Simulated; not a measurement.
**Single-point calculation of C₆F**

- system: C₆F (slab, 7 atoms in the cell)
- method: DFT, PBEsol, plane waves, PAW, spin-polarised

The structure derives from an entry of the Crystallography Open Database. Some settings of this run were made unusual or wrong on purpose.

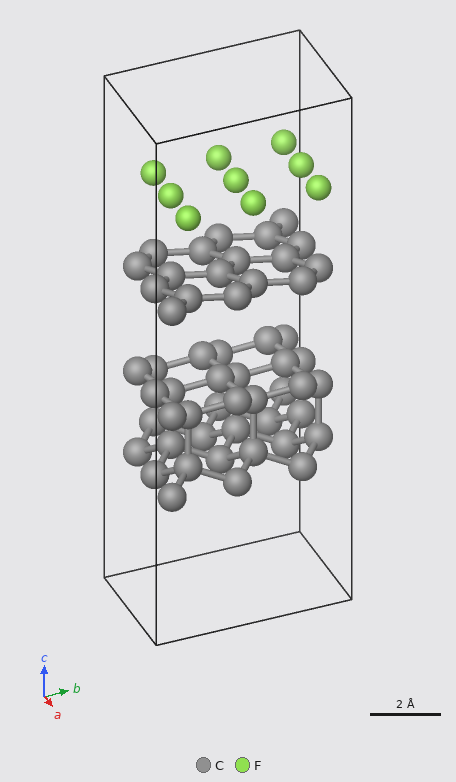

**Figure 1.** The structure (ball-and-stick view of the 3 × 3 repeat of the cell, with the vacuum cut short, seen slightly off an axis).

Input:
```yaml
crystal:
  lattice:
    - [2.4988149586, 0.0, 0.0]
    - [-1.2494074793, 2.1640372335, 0.0]
    - [0.0, 0.0, 23.6834504413]
  atoms:
    - { symbol: C, position: [0.6666666667, 0.3333333333, 0.3589004069] }
    - { symbol: C, position: [0.3333333333, 0.6666666667, 0.3809670719] }
    - { symbol: C, position: [0.3333333333, 0.6666666667, 0.4467430902] }
    - { symbol: C, position: [0.6666666667, 0.3333333333, 0.4607173673] }
    - { symbol: C, position: [0.6666666667, 0.3333333333, 0.59259206] }
    - { symbol: C, position: [0.3333333333, 0.6666666667, 0.5927782698] }
    - { symbol: F, position: [0.3333333333, 0.6666666667, 0.693751802], spin: 1.0 }
basis:
  ecutwfc: 420
kpoints:
  mp_grid: { grid: [12, 12, 1] }
hamiltonian:
  xc: pbesol
scf:
  occupations: { method: fermi_dirac, width: 1.0 }
  max_iter: 100
output:
  forces: true
  eigenvalues: true
  stress: true
magnetization:
  spin_polarized: true
efield:
  axis: 3
  dipole_correction: true
  ramp_width: 0.04
```

Run on 1 thread of Intel Xeon (Granite Rapids), 12 GiB of memory available, shared host.

Launched with:
```bash
dft run input.yaml --threads 1 --pin off --max-ram 2560MiB --backend cpu --events-out ev --progress --plain --runs-dir out
```

Log:
```
band count auto-derived: 37 (N_el = 31.0; filled up to band 16; 23 by the electrons, moments and atoms)
Engine: dft, x86_64-unknown-linux-gnu
Pseudopotentials: kind: paw
Pseudopotential: C, paw, valence charge 4, recommended cutoff 420 eV (normal), C.paw
Pseudopotential: F, paw, valence charge 7, recommended cutoff 420 eV (normal), F.paw
Functional definition: PBEsol
  exchange = pbesol_x
  correlation = pbesol_c
Crystal: 7 atoms, lattice volume = 128.069 Å³
Basis set: ecut = 420 eV, 2473 PW (Γ), exchange–correlation on 36×36×320 points (8 copies of the dense FFT grid, shifted against one another)
Bands: 37, of which v1, the nominal top of the filled ones, is band 16 counted from 1 (15 counted from 0)
Symmetry: 6 space group operations
k-points: 19 of 144 (time reversal used)
Non-local potential: C, projectors of the file, l = 0: 2, l = 1: 2, l = 2: 1
Non-local potential: F, projectors of the file, l = 0: 2, l = 1: 2, l = 2: 1
PAW form: soft (Blöchl's): semilocal exchange-correlation on the pseudo side does not see the compensation charge
PAW frozen core: C, regenerated for the run's functional, and the local potential with it (the file was generated under x = pbe(κ = 0.804, μ = 0.2195149727645171), c = pbe(β = 0.06672455060314922))
PAW frozen core: F, regenerated for the run's functional, and the local potential with it (the file was generated under x = pbe(κ = 0.804, μ = 0.2195149727645171), c = pbe(β = 0.06672455060314922))
PAW one-centre angular grid: C, 110 points (default); XC on 64 Gauss nodes
PAW one-centre angular grid: F, 110 points (default); XC on 64 Gauss nodes
Starting moments: Σ|m| = 1 μB on 1 of 7 sites
Initial wavefunctions: pseudopotential atomic-orbital guess
Functional: x = pbesol(κ = 0.804, μ = 0.12345679012345678), c = pbesol(β = 0.046)
SCF iter   1: F=—  HF=-2278.334073 eV  |F-HF|=—  |Δ(HF+E_count)|=         —  Δρ=4.50e-2 (↑3.66e-2 ↓4.50e-2)  dr2=8.05e0  dr2_m=3.97e-1  M=0.388 μB ∫|m|=0.405 μB  β_m=0.30  ethr=3.10e-3  p=0.000 e·Å  D=7.73e-7 V/Å  ΔV_dip=-0.00 eV  dr2_dipole=1.79e0  V_vac-E_F(+/−)=8.48/8.48 eV  ⟨swp⟩=7.1  Hψ=7357  notcnv=0
efield: sawtooth ramp at fractional position 0.0063 (placed from the atoms, in the widest stretch of the axis that holds none; the zero of the levels goes with the place), width 0.0400; the density the first Hamiltonian is built on has a dipole p = 0.000 e·Å; the dipole correction subtracts the counter field D = 7.73e-7 V/Å, which shifts the + side's vacuum level by -0.00 eV against the − side's; the planar-averaged density in the ramp window peaks in size at 1.1e-6 e/Å³
preconditioner: auto → LDOS  [metal: Δε(μ)=0.226 eV  Ē_g=20.491 eV  σ=1.000 eV  W_gap=0.06  n_scr=16 (ndim 8)  ℏωp=18.3 eV  f_vac=0.539  D(μ)=1.58/eV (n_scr^D=10)]
spin=Collinear: LDOS preconditioning applied to the charge; magnetization (m = ρ↑ − ρ↓) channel mixes plain (no charge-response kernel on spin).
SCF iter   2: F=—  HF=-2277.282629 eV  |F-HF|=—  |Δ(HF+E_count)|=    1.05e0  Δρ=3.15e-2 (↑2.41e-2 ↓3.15e-2)  dr2=4.00e0  dr2_m=2.44e-1  M=0.346 μB ∫|m|=0.360 μB  β_m=0.30  ethr=3.10e-3  p=-0.025 e·Å  D=-3.47e-2 V/Å  ΔV_dip=0.82 eV  dr2_dipole=1.11e0  V_vac-E_F(+/−)=8.67/7.85 eV  ⟨swp⟩=1.9  Hψ=2212  notcnv=0  κ⁻¹=1.0e0(r=1)
SCF iter   3: F=—  HF=-2276.588137 eV  |F-HF|=—  |Δ(HF+E_count)|=   6.94e-1  Δρ=1.18e-2 (↑1.15e-2 ↓1.18e-2)  dr2=1.12e-1  dr2_m=1.24e-1  M=0.345 μB ∫|m|=0.356 μB  β_m=0.30  ethr=3.10e-3  p=-0.085 e·Å  D=-1.20e-1 V/Å  ΔV_dip=2.85 eV  dr2_dipole=8.95e-4  V_vac-E_F(+/−)=9.09/6.24 eV  ⟨swp⟩=2.0  Hψ=2279  notcnv=0  κ⁻¹=7.9e-3(r=2)
SCF iter   4: F=—  HF=-2276.585584 eV  |F-HF|=—  |Δ(HF+E_count)|=   2.55e-3  Δρ=1.03e-2 (↑8.07e-3 ↓1.03e-2)  dr2=5.71e-2  dr2_m=9.43e-2  M=0.300 μB ∫|m|=0.310 μB  β_m=0.30  ethr=3.61e-4  p=-0.081 e·Å  D=-1.14e-1 V/Å  ΔV_dip=2.71 eV  dr2_dipole=2.13e-2  V_vac-E_F(+/−)=9.09/6.38 eV  ⟨swp⟩=2.7  Hψ=2565  notcnv=0  κ⁻¹=1.0e-3(r=3)
SCF iter   5: F=—  HF=-2276.603566 eV  |F-HF|=—  |Δ(HF+E_count)|=   1.80e-2  Δρ=7.89e-3 (↑7.22e-3 ↓7.89e-3)  dr2=4.34e-3  dr2_m=6.66e-2  M=0.269 μB ∫|m|=0.278 μB  β_m=0.30  ethr=1.84e-4  p=-0.089 e·Å  D=-1.26e-1 V/Å  ΔV_dip=2.98 eV  dr2_dipole=3.63e-4  V_vac-E_F(+/−)=9.16/6.18 eV  ⟨swp⟩=1.2  Hψ=1456  notcnv=0  κ⁻¹=5.5e-5(r=4)
SCF iter   6: F=—  HF=-2276.614360 eV  |F-HF|=—  |Δ(HF+E_count)|=   1.08e-2  Δρ=6.57e-3 (↑6.46e-3 ↓6.57e-3)  dr2=1.58e-4  dr2_m=4.98e-2  M=0.238 μB ∫|m|=0.247 μB  β_m=0.30  ethr=1.40e-5  p=-0.092 e·Å  D=-1.30e-1 V/Å  ΔV_dip=3.08 eV  dr2_dipole=8.19e-6  V_vac-E_F(+/−)=9.18/6.09 eV  ⟨swp⟩=2.4  Hψ=2162  notcnv=0  κ⁻¹=4.6e-6(r=5)
SCF iter   7: F=—  HF=-2276.622193 eV  |F-HF|=—  |Δ(HF+E_count)|=   7.83e-3  Δρ=5.95e-3 (↑5.54e-3 ↓5.95e-3)  dr2=1.65e-3  dr2_m=3.88e-2  M=0.209 μB ∫|m|=0.217 μB  β_m=0.30  ethr=5.11e-7  p=-0.092 e·Å  D=-1.30e-1 V/Å  ΔV_dip=3.08 eV  dr2_dipole=8.13e-4  V_vac-E_F(+/−)=9.18/6.10 eV  ⟨swp⟩=2.9  Hψ=2478  notcnv=0  κ⁻¹=2.4e-6(r=6)
SCF iter   8: F=—  HF=-2276.628118 eV  |F-HF|=—  |Δ(HF+E_count)|=   5.92e-3  Δρ=5.30e-3 (↑4.81e-3 ↓5.30e-3)  dr2=2.47e-3  dr2_m=3.00e-2  M=0.184 μB ∫|m|=0.191 μB  β_m=0.30  ethr=5.11e-7  p=-0.092 e·Å  D=-1.30e-1 V/Å  ΔV_dip=3.09 eV  dr2_dipole=1.20e-3  V_vac-E_F(+/−)=9.19/6.10 eV  ⟨swp⟩=2.9  Hψ=2268  notcnv=0  κ⁻¹=3.2e-8(r=7)
SCF iter   9: F=—  HF=-2276.632552 eV  |F-HF|=—  |Δ(HF+E_count)|=   4.43e-3  Δρ=4.42e-3 (↑4.40e-3 ↓4.42e-3)  dr2=1.20e-5  dr2_m=2.28e-2  M=0.163 μB ∫|m|=0.169 μB  β_m=0.72  ethr=5.11e-7  p=-0.093 e·Å  D=-1.32e-1 V/Å  ΔV_dip=3.12 eV  dr2_dipole=1.10e-9  V_vac-E_F(+/−)=9.21/6.09 eV  ⟨swp⟩=3.0  Hψ=2317  notcnv=0
Mixer restart at iter 9: flushing history
spin-set hold released at iteration 9 (site moments contracting): the magnetisation degrees of freedom join the quasi-Newton model from the next iteration; the mixer history was flushed
SCF iter  10: F=—  HF=-2276.637578 eV  |F-HF|=—  |Δ(HF+E_count)|=   5.03e-3  Δρ=2.76e-3 (↑2.53e-3 ↓2.76e-3)  dr2=5.46e-4  dr2_m=8.21e-3  M=0.128 μB ∫|m|=0.134 μB  β_m=0.55  ethr=3.86e-8  p=-0.093 e·Å  D=-1.32e-1 V/Å  ΔV_dip=3.12 eV  dr2_dipole=2.61e-4  V_vac-E_F(+/−)=9.21/6.09 eV  ⟨swp⟩=4.1  Hψ=3466  notcnv=0
density mixer auto → msr1: a metal under ldos (density of states about μ 0.90 of a free-electron gas's, 16 screened modes)
SCF iter  11: F=—  HF=-2276.644001 eV  |F-HF|=—  |Δ(HF+E_count)|=   6.42e-3  Δρ=9.29e-4 (↑7.24e-4 ↓9.29e-4)  dr2=4.78e-4  dr2_m=8.00e-4  M=0.063 μB ∫|m|=0.066 μB  β_m=0.78  ethr=3.86e-8  p=-0.094 e·Å  D=-1.32e-1 V/Å  ΔV_dip=3.13 eV  dr2_dipole=2.26e-4  V_vac-E_F(+/−)=9.22/6.09 eV  ⟨swp⟩=4.7  Hψ=3662  notcnv=0
SCF iter  12: F=—  HF=-2276.647617 eV  |F-HF|=—  |Δ(HF+E_count)|=   3.62e-3  Δρ=9.56e-5 (↑9.56e-5 ↓8.70e-5)  dr2=1.24e-4  dr2_m=6.11e-6  M=0.000 μB ∫|m|=0.001 μB  β_m=0.89  ethr=3.86e-8  p=-0.094 e·Å  D=-1.33e-1 V/Å  ΔV_dip=3.15 eV  dr2_dipole=5.91e-5  V_vac-E_F(+/−)=9.23/6.08 eV  ⟨swp⟩=4.7  Hψ=3693  notcnv=0
SCF iter  13: F=—  HF=-2276.647621 eV  |F-HF|=—  |Δ(HF+E_count)|=   4.32e-6  Δρ=5.93e-5 (↑5.93e-5 ↓4.84e-5)  dr2=3.29e-6  dr2_m=3.36e-6  M=0.002 μB ∫|m|=0.002 μB  β_m=0.94  ethr=3.86e-8  p=-0.094 e·Å  D=-1.33e-1 V/Å  ΔV_dip=3.15 eV  dr2_dipole=1.51e-6  V_vac-E_F(+/−)=9.23/6.08 eV  ⟨swp⟩=3.1  Hψ=2030  notcnv=0
SCF iter  14: F=—  HF=-2276.647626 eV  |F-HF|=—  |Δ(HF+E_count)|=   4.75e-6  Δρ=9.10e-6 (↑7.48e-6 ↓9.10e-6)  dr2=4.62e-7  dr2_m=4.78e-8  M=-0.000 μB ∫|m|=0.000 μB  β_m=0.97  ethr=1.06e-8  p=-0.094 e·Å  D=-1.33e-1 V/Å  ΔV_dip=3.14 eV  dr2_dipole=2.17e-7  V_vac-E_F(+/−)=9.23/6.08 eV  ⟨swp⟩=4.2  Hψ=2779  notcnv=0
SCF iter  15: F=—  HF=-2276.647626 eV  |F-HF|=—  |Δ(HF+E_count)|=   4.71e-8  Δρ=2.70e-6 (↑2.70e-6 ↓2.25e-6)  dr2=4.35e-8  dr2_m=3.79e-9  M=-0.000 μB ∫|m|=0.000 μB  β_m=0.92  ethr=3.23e-10  p=-0.094 e·Å  D=-1.33e-1 V/Å  ΔV_dip=3.14 eV  dr2_dipole=1.09e-8  V_vac-E_F(+/−)=9.23/6.08 eV  ⟨swp⟩=12.2  Hψ=9564  notcnv=0
SCF iter  16: F=—  HF=-2276.647626 eV  |F-HF|=—  |Δ(HF+E_count)|=   1.15e-8  Δρ=1.17e-6 (↑6.20e-7 ↓1.17e-6)  dr2=5.10e-9  dr2_m=8.74e-10  M=0.000 μB ∫|m|=0.000 μB  β_m=0.95  ethr=1.40e-10  p=-0.094 e·Å  D=-1.33e-1 V/Å  ΔV_dip=3.14 eV  dr2_dipole=2.21e-9  V_vac-E_F(+/−)=9.23/6.08 eV  ⟨swp⟩=9.0  Hψ=6392  notcnv=0
SCF iter  17: F=—  HF=-2276.647626 eV  |F-HF|=—  |Δ(HF+E_count)|=  5.69e-10  Δρ=2.64e-7 (↑1.16e-7 ↓2.64e-7)  dr2=3.93e-10  dr2_m=3.73e-11  M=0.000 μB ∫|m|=0.000 μB  β_m=0.98  ethr=1.65e-11  p=-0.094 e·Å  D=-1.33e-1 V/Å  ΔV_dip=3.14 eV  dr2_dipole=1.78e-10  V_vac-E_F(+/−)=9.23/6.08 eV  ⟨swp⟩=7.9  Hψ=5651  notcnv=0
SCF iter  18: F=-2276.647626 eV  HF=-2276.647626 eV  |F-HF|=8.65e-10  |Δ(HF+E_count)|=  7.51e-10  Δρ=4.52e-8 (↑3.29e-8 ↓4.52e-8)  dr2=7.59e-12  dr2_m=1.32e-12  M=0.000 μB ∫|m|=0.000 μB  ethr=1.27e-12  p=-0.094 e·Å  D=-1.33e-1 V/Å  ΔV_dip=3.14 eV  dr2_dipole=4.59e-12  V_vac-E_F(+/−)=9.23/6.08 eV  ⟨swp⟩=7.2  Hψ=5421  notcnv=0
WARN: efield: at this solve's end the planar-averaged density reaches 2.15e-5 e/Å³ inside the ramp window [0.9641, 0.0885] (bound 1e-5 e/Å³); the window's nearer edge stands 6.40 Å from this solve's nearest atom along the axis. Its work functions, free energy, forces, stress, dipole, levels and responses can be off, and this figure does not tell by how much. A short vacuum, a low `basis.ecutwfc` or `basis.ecutrho_ratio` and negative occupations (`scf.occupations.method`) can put density there. See the manual's quickstart, § The vacuum guard
SCF 1 converged in 18 iterations: F = -2276.647626 eV  dr2 = 7.59e-12
  greatest PAW one-centre occupation: 0.939 electrons in one spin orbital (limit 2), on the F atom at site 6 (counted from 0), in its partial waves of l = 0
```

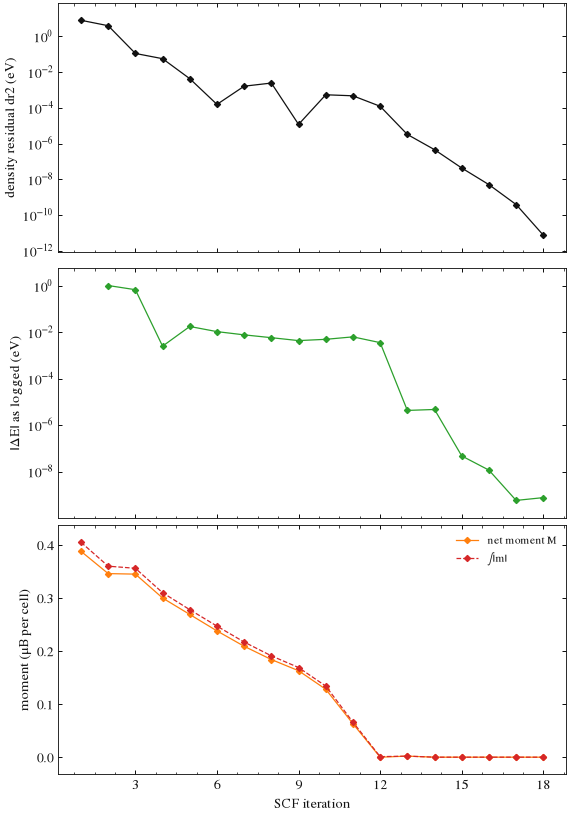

**Figure 2.** Convergence of the self-consistent field: density residual dr2, size of the energy change and magnetic moment against the SCF iteration. The residual falls unevenly and jumps up by a factor of two or more 2 times on the way down. The net moment goes from 0.4 to 0.0 μB per cell, and ∫|m| falls to zero.

```
WARN: the starting moments were not kept: the SCF closed with an absolute magnetisation of 2.4e-6 μB, where they sum to 1 μB in size (1 site). That is at most 0.1 of that sum. Measured as dr2_m measures the in/out step, that magnetisation stands 1.3e-12 eV from none, at or under the dr2_threshold of 1.0e-7 eV: it is no larger than a step whose dr2_m would equal this threshold. The system may hold no moment; this SCF shows only that its start led to no more than that. To try another start: raise the starting moments (crystal.atoms[].spin, magnetization.per_species, magnetization.initial_magnetization, or on a non-collinear deck that types none of these the spinor_matrix: blocks that start its atoms; where the total moment is fixed, keep their sum and leave initial_magnetization as it is; typed ones take the place of any that the run laid by itself, positive ones on a crystal's lanthanoids without a Hubbard term where scf.initial_density.shell_occupations: [] is typed) or, if the notice of its spin-set hold's release reads "site moments contracting" or "site moments show no strong build", lengthen the hold (scf.mixing.spin_hold: { on: { confirm: 4 } }). Each may lead to a state that holds a moment. A second SCF, from the converged charge density, with the starting moments and any scf.initial_density.shell_occupations laid on it anew, would have followed, and was not run: the deck does not ask for one (magnetization.retry_lost_moments is false, the default). To let it run, set magnetization.retry_lost_moments: true and run the deck again, where that key's refused combinations let it; where memory then withholds it, that run's warning says so.
SCF converged after 18 iterations
Magnetization: 0.0000 μB (15.5000 up, 15.5000 down)
Absolute magnetization: 0.0000 μB (∫|ρ↑−ρ↓|, with the PAW one-centre terms)
Spin contamination: 0.0000 ħ² per cell (⟨S²⟩ above its minimum at these occupations)
Per-site moments (μB) at R_I (Å): [(9.489652561689115e-8, 0.6329536522280379), (-4.262075418362681e-8, 0.6329536522280379), (5.9322932970095286e-8, 0.6105686519916455), (-2.1498518652244572e-7, 0.6105686519916455), (3.801394032713636e-7, 0.5951130196592342), (-3.7521246006480994e-7, 0.5951130196592342), (3.0713220288010426e-7, 0.9864531788684543)]
Free energy (F): -2276.647626 eV
Harris-Foulkes:  -2276.647626 eV  (|F-HF|=8.65e-10)
Internal energy: -2270.929572 eV  (E = F + TS)
E sigma→0 (E₀):  -2273.788599 eV
Entropy (-TS):   -5.718055 eV (-816.865 meV/atom)
Fermi energy:    -1.280136 eV
Dipole field:    D = -0.132730 V/Å  (p = -0.093940 e·Å, saw-weighted, corrected)
Work function:   Φ+ = 9.2262 eV   Φ− = 6.0823 eV
Levels:          The Fermi level and band energies are counted from a zero that moves with the ramp; work functions are not
Vacuum region:   at the solve's end the planar-averaged density reaches 2.15e-5 e/Å³ inside the ramp window [0.9641, 0.0885] (bound 1e-5 e/Å³)
--- Per-component energies (eV) ---
  E_band       = -302.596067
  E_kinetic    = 741.927346
  E_local      = -21950.739757  (includes V_loc(G=0)·N_el)
  E_nonlocal   = 237.341752
  E_hartree    = 10612.492882
  E_xc         = -360.838522
  E_vxc        = -451.989636  (∫ρ·V_xc dr)
  E_paw        = -763.535222  (= ΣΔE_a)
  E_vpaw       = -103.730366  (= ΣTr[D̂ρ^β])
  E_aug_tail   = 0.002001  (compensation charges beyond the density's cutoff)
  E_efield     = 0.006234  (sawtooth field / dipole correction)
  E_vefield    = -0.393213  (∫n·V_field dr)
  E_ewald      = 9212.244666
  E_core_change = 0.169046  (= ΣΔE_core)
  E_smearing   = -5.718055  (= −TS)
  E_closure    = -0.000000  (closes the sum)
  Σ components = -2276.647626   (vs F -2276.647626, Δ=0.00e0)
--- Forces (eV/Å), atoms counted from 1 ---
  atom   1  C      0.00000000    -0.00000000     2.56650425
  atom   2  C      0.00000000     0.00000000    -5.77290734
  atom   3  C      0.00000000     0.00000000     2.14384540
  atom   4  C      0.00000000    -0.00000000     1.05159980
  atom   5  C     -0.00000000    -0.00000000    -0.24779869
  atom   6  C      0.00000000     0.00000000     0.17515799
  atom   7  F      0.00000000    -0.00000000     0.08371970
  max |Σ_I F_I| component: 1.21e-4 eV/Å
--- Stress (GPa, compression-positive) ---
       -1.912302      -0.000000       0.000000
        0.000000      -1.912302      -0.000000
       -0.000000      -0.000000       5.305235
  P = ⅓ Tr σ = 0.4935 GPa (4.935 kbar)
--- Band table (eV; the first three rows and the last of 38) ---
  k-point 0 ↑: bands = ["-22.7982", "-22.7036", "-20.1021", "-18.8767", "-11.6268", "-8.3689", "-4.5725", "-4.5725", "-4.1903", "-4.0629", "-4.0629", "-3.6608", "-2.1939", "-2.1939", "-1.9136", "-1.9136", "0.7558", "4.3594", "4.9722", "4.9722", "5.6886", "6.5999", "7.0345", "7.0345", "7.3981", "7.3981", "7.5872", "7.7724", "8.9658", "9.4030", "9.8521", "10.1619", "10.6707", "11.1999", "12.2944", "13.5498", "14.8306"]
  k-point 1 ↑: bands = ["-22.7389", "-22.5330", "-19.9451", "-18.7158", "-11.4691", "-8.1905", "-5.3852", "-4.9153", "-4.7043", "-4.3885", "-4.0802", "-3.5959", "-2.8649", "-2.5207", "-2.1508", "-1.9556", "0.7689", "4.5441", "4.9927", "5.5322", "5.9158", "6.8335", "7.1071", "7.4595", "7.7001", "7.8288", "7.9627", "8.0562", "9.2414", "9.3225", "9.7473", "10.1956", "10.9631", "11.3876", "12.4795", "13.6724", "14.7191"]
  k-point 2 ↑: bands = ["-22.5740", "-22.0234", "-19.4749", "-18.2347", "-11.0153", "-7.6737", "-7.2782", "-6.3066", "-5.7097", "-5.1526", "-4.7432", "-3.6979", "-3.2805", "-3.2140", "-2.7568", "-2.0688", "0.5598", "4.7437", "5.2746", "6.5266", "6.8873", "6.9591", "7.2497", "7.6297", "8.0506", "8.4960", "8.7842", "9.3946", "9.4768", "9.9915", "10.2957", "10.6371", "11.8218", "12.0626", "12.9721", "14.0227", "14.4305"]
  k-point 18 ↓: bands = ["-21.7199", "-16.0321", "-15.1245", "-13.4286", "-13.4184", "-12.3659", "-12.1661", "-12.0693", "-11.3205", "-9.5636", "-6.8423", "-4.1758", "-4.1068", "-3.5063", "-2.7524", "-0.8515", "-0.3925", "0.1296", "5.1450", "7.3621", "8.9399", "10.9783", "11.7263", "12.1437", "12.2799", "12.9300", "13.0604", "13.3247", "13.9101", "14.2296", "14.6700", "14.7154", "15.1786", "15.4694", "16.0409", "16.0664", "16.3922"]
```

Outcome:

```csv
quantity,value
outcome,converged
electrons treated,31
free energy,−2276.6476 eV
Fermi energy,−1.280 eV
gap on the k-point mesh,none (metallic)
net moment of the cell,0.00 μB
integrated absolute moment,0.00 μB
largest force (length of the vector),5.773 eV/Å
wall time,18 s
peak memory,0.47 GiB
```

This input holds a deliberate fault: a smearing of electronvolts (`scf.occupations`). So wide a smearing fills empty bands and washes out gaps and moments. The run converged all the same; its numbers are those of the faulty input and shouldn't be used. Warnings of the run: some starting moments were not kept; the density in the vacuum is higher than it should be, so vacuum levels may be off.
